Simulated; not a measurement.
# LiH2+ (triplet): correlated methods under varied settings at scale of all distances = 1.287

What do other methods and options give for LiH2+ (triplet) at this geometry, and how long do they take?

Program: an electronic-structure code, Gaussian basis. Level of theory: the settings change from run to run. These are calculated values, not measurements.

22 further runs of the same task are left out: 20 that didn't finish, 2 set aside as unsound or not needed. Runs told in other sessions of the task aren't counted.

## 1. What is computed

The geometry derives from a PBE0/def2-TZVP stationary point (not a proven minimum). All distances are scaled together.

3 atoms, charge 1, spin multiplicity 3.

Atoms are counted from 1 here; the program's logs count them from 0.

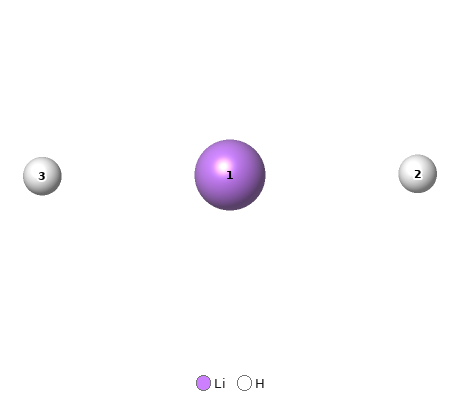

The structure; lithium purple, hydrogen white; atoms are numbered from 1 in the order of the file.

## 2. CCSD on UHF/cc-pVTZ

Contents of in.yaml:

```yaml
crystal:
  periodic: [false, false, false]
  atoms:
    - {symbol: Li, position_ang: [0.000000, 0.000000, 0.000000]}
    - {symbol: H, position_ang: [0.000000, 0.000000, -2.924889]}
    - {symbol: H, position_ang: [0.000000, 0.000000, 2.924889]}
basis:
  gaussian: {orbitals: cc-pVTZ}
total_charge: 1
magnetization: {spin_polarized: true, initial_magnetization: 2}
correlation: {method: ccsd, electrons: valence}
output: {forces: true}
```

Command:

```sh
$ dft run in.yaml --threads 1 --pin off --events-out ev --progress --plain --max-ram 2393MiB
```

Log:

```text
Functional definition: HF
  name "HF"
  cite "Fock, Z. Phys. 61, 126 (1930) doi:10.1007/BF01340294"
  parent pbe
  exchange = exact_x
  correlation = 0
302 factors; integrals over basis functions are off by at most 1.3e-3 eV
mean field evaluation 1: about -224.0220 eV, gradient 3.3e0 eV
mean field evaluation 2: about -224.0223 eV, gradient 3.3e0 eV
mean field evaluation 4: about -224.2539 eV, gradient 1.2e-1 eV
mean field evaluation 8: about -224.2539 eV, gradient 1.3e-6 eV
mean field -224.25391601 eV, -8.2411794085 hartree, gradient 3.8e-6 eV, S^2 2.000000; 0 other end points of the search recorded, 0 dependent functions left out
reference -224.25391601 eV, -8.2411794085 hartree; 3, 1 occupied and 55, 57 virtual orbitals, 302 factors
second order -0.29848135 eV of doubles, -0.00000000 eV of singles
cycle   1  -0.34527203 eV  change   -4.7e-2 eV  update   6.2e-3
cycle   2  -0.35605075 eV  change   -1.1e-2 eV  update   1.3e-3
cycle   3  -0.35592747 eV  change    1.2e-4 eV  update   1.4e-4
cycle   4  -0.35590514 eV  change    2.2e-5 eV  update   3.8e-5
cycle   5  -0.35591006 eV  change   -4.9e-6 eV  update   1.1e-5
cycle   6  -0.35591035 eV  change   -2.9e-7 eV  update   1.2e-6
the calculation of the forces begins
mean field evaluation 16: about -224.2539 eV, gradient 3.8e-6 eV
Total energy: -224.60982636 eV, -8.2542588726 hartree
Atom 0 at     0.000000     0.000000     0.000000 Å, force    -0.000000    -0.000000    -0.000000 eV/Å
Atom 1 at     0.000000     0.000000    -2.924889 Å, force    -0.000000    -0.000000     0.089755 eV/Å
Atom 2 at     0.000000     0.000000     2.924889 Å, force    -0.000000    -0.000000    -0.089755 eV/Å
Dipole moment:    -0.000000    -0.000000     0.000000 e Å
```

Run time: 1.6 s. Hardware: 1 thread of Arm Neoverse V2, shared host.

From the report: ⟨S²⟩ of the determinant 2.000 (pure triplet: 2.00); correlation -0.3559 eV; T1 0.001; largest double amplitude 0.03.

## 3. CISDTQ/aug-cc-pVDZ

Contents of in.yaml:

```yaml
crystal:
  periodic: [false, false, false]
  atoms:
    - {symbol: Li, position_ang: [0.000000, 0.000000, 0.000000]}
    - {symbol: H, position_ang: [0.000000, 0.000000, -2.924889]}
    - {symbol: H, position_ang: [0.000000, 0.000000, 2.924889]}
basis:
  gaussian: {orbitals: aug-cc-pVDZ}
total_charge: 1
magnetization: {spin_polarized: false, initial_magnetization: 2}
correlation: {active_space: {ras: {orbitals: [0, 2, 38], electrons: 2, max_holes: 4, max_particles: 4}, fixed_orbitals: true}}
accuracy: high
scf: {lower_state_search: off}
```

The command is unchanged.

Log:

```text
Functional definition: HF
  name "HF"
  cite "Fock, Z. Phys. 61, 126 (1930) doi:10.1007/BF01340294"
  parent pbe
  exchange = exact_x
  correlation = 0
these checks for a lower state are left out or cut short: stability, starts, cluster_reference, orbital_swaps, neighbouring_geometries, increment
734 factors; integrals over basis functions are off by at most 3.1e-9 eV
mean field evaluation 1: about -223.6029 eV, gradient 5.4e0 eV
mean field evaluation 2: about -223.6038 eV, gradient 5.4e0 eV
mean field evaluation 4: about -224.2158 eV, gradient 5.6e-1 eV
mean field evaluation 8: about -224.2224 eV, gradient 8.2e-4 eV
mean field -224.22244508 eV, -8.2400228731 hartree, gradient 1.7e-8 eV, S^2 2.000000; 0 other end points of the search recorded, 0 dependent functions left out
reference -224.22244508 eV, -8.2400228731 hartree; 3, 1 occupied and 38, 40 virtual orbitals, 734 factors
state -224.22266845 eV, -8.2400310821 hartree
Total energy: -224.22266845 eV, -8.2400310821 hartree
Checks for a lower state left out: stability, starts, cluster_reference, orbital_swaps, neighbouring_geometries, increment
```

Run time: 0.3 s. Hardware: 1 thread of Arm Neoverse V2, shared host.

From the report: 272 determinants.

## 4. NEVPT2(2,6)/def2-TZVP

Contents of in.yaml:

```yaml
crystal:
  periodic: [false, false, false]
  atoms:
    - {symbol: Li, position_ang: [0.000000, 0.000000, 0.000000]}
    - {symbol: H, position_ang: [0.000000, 0.000000, -2.924889]}
    - {symbol: H, position_ang: [0.000000, 0.000000, 2.924889]}
basis:
  gaussian: {orbitals: def2-TZVP, fitting: {mean_field: def2-universal-jkfit}}
total_charge: 1
magnetization: {spin_polarized: false, initial_magnetization: 2}
correlation: {method: sc_nevpt2, electrons: valence, active_space: {window: {electrons: 2, orbitals: 6}, states: [{multiplicity: 3, weights: [1, 1]}]}}
output: {forces: true}
```

Same command.

Log:

```text
Functional definition: HF
  name "HF"
  cite "Fock, Z. Phys. 61, 126 (1930) doi:10.1007/BF01340294"
  parent pbe
  exchange = exact_x
  correlation = 0
87 factors; integrals over basis functions are off by at most 2.9e0 eV
mean field evaluation 1: about -223.6118 eV, gradient 5.3e0 eV
mean field evaluation 2: about -224.1571 eV, gradient 1.5e0 eV
mean field evaluation 4: about -224.1871 eV, gradient 1.4e-1 eV
mean field -224.18755825 eV, -8.2387408059 hartree, gradient 1.3e-6 eV, S^2 2.000000; 0 other end points of the search recorded, 0 dependent functions left out
reference -224.18755825 eV, -8.2387408059 hartree; 3, 1 occupied and 23, 25 virtual orbitals, 87 factors
state -224.18754927 eV, -8.2387404759 hartree
state -215.72045436 eV, -7.9275804771 hartree
state -224.18754927 eV, -8.2387404759 hartree; corrected -224.94843521 eV, -8.2667025183 hartree
state -215.72045436 eV, -7.9275804771 hartree; corrected -216.50855905 eV, -7.9565427903 hartree
WARN: 2 active orbitals are nearly empty or full. The corrections depend on them more than the energy does, and are more stable in an active space without them
the calculation of the forces begins
Total energy: -220.72849713 eV, -8.1116226543 hartree
Atom 0 at     0.000000     0.000000     0.000000 Å, force    -0.000000     0.000000     0.000000 eV/Å
Atom 1 at     0.000000     0.000000    -2.924889 Å, force     0.000000    -0.000000    -0.251011 eV/Å
Atom 2 at     0.000000     0.000000     2.924889 Å, force     0.000000    -0.000000     0.251011 eV/Å
Dipole moment:    -0.000000     0.000000    -0.000000 e Å
```

Run time: 0.42 s. Hardware: 1 thread of Arm Neoverse V2, shared host.

From the report: 16 determinants; active occupations (of the averaged states) 0.91, 0.59, 0.41, 0.09, 0.00, 0.00. The report marks this result as in doubt.

## 5. CCSDT on UHF/x2c-TZVPPall

Contents of in.yaml:

```yaml
crystal:
  periodic: [false, false, false]
  atoms:
    - {symbol: Li, position_ang: [0.000000, 0.000000, 0.000000]}
    - {symbol: H, position_ang: [0.000000, 0.000000, -2.924889]}
    - {symbol: H, position_ang: [0.000000, 0.000000, 2.924889]}
basis:
  gaussian: {orbitals: x2c-TZVPPall}
total_charge: 1
magnetization: {spin_polarized: true, initial_magnetization: 2}
correlation: {method: ccsdt, electrons: outside_noble_gas}
```

Same command.

Log:

```text
Functional definition: HF
  name "HF"
  cite "Fock, Z. Phys. 61, 126 (1930) doi:10.1007/BF01340294"
  parent pbe
  exchange = exact_x
  correlation = 0
541 factors; integrals over basis functions are off by at most 2.2e-7 eV
mean field evaluation 1: about -224.0284 eV, gradient 3.3e0 eV
mean field evaluation 2: about -224.0284 eV, gradient 3.3e0 eV
mean field evaluation 4: about -224.2547 eV, gradient 1.3e-1 eV
mean field evaluation 8: about -224.2547 eV, gradient 1.8e-6 eV
mean field -224.25471991 eV, -8.2412089514 hartree, gradient 2.0e-6 eV, S^2 2.000000; 0 other end points of the search recorded, 0 dependent functions left out
1 core orbitals not correlated: weight in the atoms' cores, before any rotation towards them, 1.000 or more for the frozen orbitals, at most 0.000 for the correlated occupied ones
reference -224.25471991 eV, -8.2412089514 hartree; 2, 0 occupied and 44, 46 virtual orbitals, 541 factors
second order -0.00011745 eV of doubles, -0.00000000 eV of singles
cycle   1  -0.00016182 eV  change   -4.4e-5 eV  update   6.6e-4
cycle   2  -0.00019132 eV  change   -3.0e-5 eV  update   2.7e-4
cycle   3  -0.00019157 eV  change   -2.5e-7 eV  update   2.0e-5
cycle   4  -0.00019155 eV  change    1.9e-8 eV  update   2.4e-6
cycle   5  -0.00019155 eV  change    2.9e-9 eV  update   2.7e-7
cycle   6  -0.00019155 eV  change   5.9e-11 eV  update   4.8e-8
Total energy: -224.25491146 eV, -8.2412159906 hartree
Relativity: scalar
```

It took 0.69 s on 1 thread of Arm Neoverse V2, shared host.

From the report: ⟨S²⟩ of the determinant 2.000 (pure triplet: 2.00); correlation -0.0002 eV; T1 0.000; largest double amplitude 0.00.

## 6. CCSDT on ROHF/pcseg-2

Contents of in.yaml:

```yaml
crystal:
  periodic: [false, false, false]
  atoms:
    - {symbol: Li, position_ang: [0.000000, 0.000000, 0.000000]}
    - {symbol: H, position_ang: [0.000000, 0.000000, -2.924889]}
    - {symbol: H, position_ang: [0.000000, 0.000000, 2.924889]}
basis:
  gaussian: {orbitals: pcseg-2}
total_charge: 1
magnetization: {spin_polarized: false, initial_magnetization: 2}
correlation: {method: ccsdt, electrons: valence}
scf: {lower_state_search: off}
output: {forces: true}
```

Launched as before.

Log:

```text
Functional definition: HF
  name "HF"
  cite "Fock, Z. Phys. 61, 126 (1930) doi:10.1007/BF01340294"
  parent pbe
  exchange = exact_x
  correlation = 0
these checks for a lower state are left out or cut short: starts, cluster_reference, orbital_swaps, neighbouring_geometries, increment
532 factors; integrals over basis functions are off by at most 2.4e-7 eV
mean field evaluation 1: about -223.5529 eV, gradient 5.5e0 eV
mean field evaluation 2: about -223.5533 eV, gradient 5.5e0 eV
mean field evaluation 4: about -224.1734 eV, gradient 5.9e-1 eV
mean field evaluation 8: about -224.1782 eV, gradient 1.8e-1 eV
mean field -224.17890061 eV, -8.2384226436 hartree, gradient 2.8e-6 eV, S^2 2.000000; 0 other end points of the search recorded, 0 dependent functions left out
reference -224.17890061 eV, -8.2384226436 hartree; 3, 1 occupied and 40, 42 virtual orbitals, 532 factors
second order -0.26656620 eV of doubles, -0.00000068 eV of singles
cycle   1  -0.30481694 eV  change   -3.8e-2 eV  update   4.9e-3
cycle   2  -0.31241313 eV  change   -7.6e-3 eV  update   9.4e-4
cycle   3  -0.31235637 eV  change    5.7e-5 eV  update   1.1e-4
cycle   4  -0.31232864 eV  change    2.8e-5 eV  update   3.2e-5
cycle   5  -0.31233378 eV  change   -5.1e-6 eV  update   7.2e-6
cycle   6  -0.31233393 eV  change   -1.5e-7 eV  update   8.1e-7
cycle   7  -0.31233388 eV  change    5.1e-8 eV  update   2.2e-7
the calculation of the forces begins
Total energy: -224.49123449 eV, -8.2499007020 hartree
Atom 0 at     0.000000     0.000000     0.000000 Å, force     0.000000    -0.000000     0.000000 eV/Å
Atom 1 at     0.000000     0.000000    -2.924889 Å, force     0.000000    -0.000000     0.092525 eV/Å
Atom 2 at     0.000000     0.000000     2.924889 Å, force    -0.000000     0.000000    -0.092525 eV/Å
Dipole moment:    -0.000000     0.000000     0.000000 e Å
Checks for a lower state left out: starts, cluster_reference, orbital_swaps, neighbouring_geometries, increment
```

Wall time 8.5 s (1 thread of Arm Neoverse V2, shared host); peak memory 0.3 GiB.

From the report: correlation -0.3123 eV; T1 0.001; largest double amplitude 0.03.

## 7. All runs side by side

 † marks a result that the program doubts.

| level | correlated | functions | energy (eV) | time |
| --- | --- | --- | --- | --- |
| CCSD on UHF/cc-pVTZ | valence | 58 | -224.6098 | 1.6 s |
| CISDTQ/aug-cc-pVDZ | outside noble gas | 41 | -224.2227 | 0.3 s |
| NEVPT2(2,6)/def2-TZVP (mean of several states) † | valence | 26 | -220.7285 | 0.42 s |
| CCSDT on UHF/x2c-TZVPPall | outside noble gas | 47 | -224.2549 | 0.69 s |
| CCSDT on ROHF/pcseg-2 | valence | 43 | -224.4912 | 8.5 s |

## 8. Outcome

| quantity | value |
| --- | --- |
| runs | 5 |
| quickest | CISDTQ/aug-cc-pVDZ, 0.3 s |
| slowest | CCSDT on ROHF/pcseg-2, 8.5 s |

**Reading.** Total energies in different bases, with other cores or another treatment of relativity can't be set against each other. CCSDT on ROHF/pcseg-2 took 28 times as long as CISDTQ/aug-cc-pVDZ; the jobs differ in more than the method.
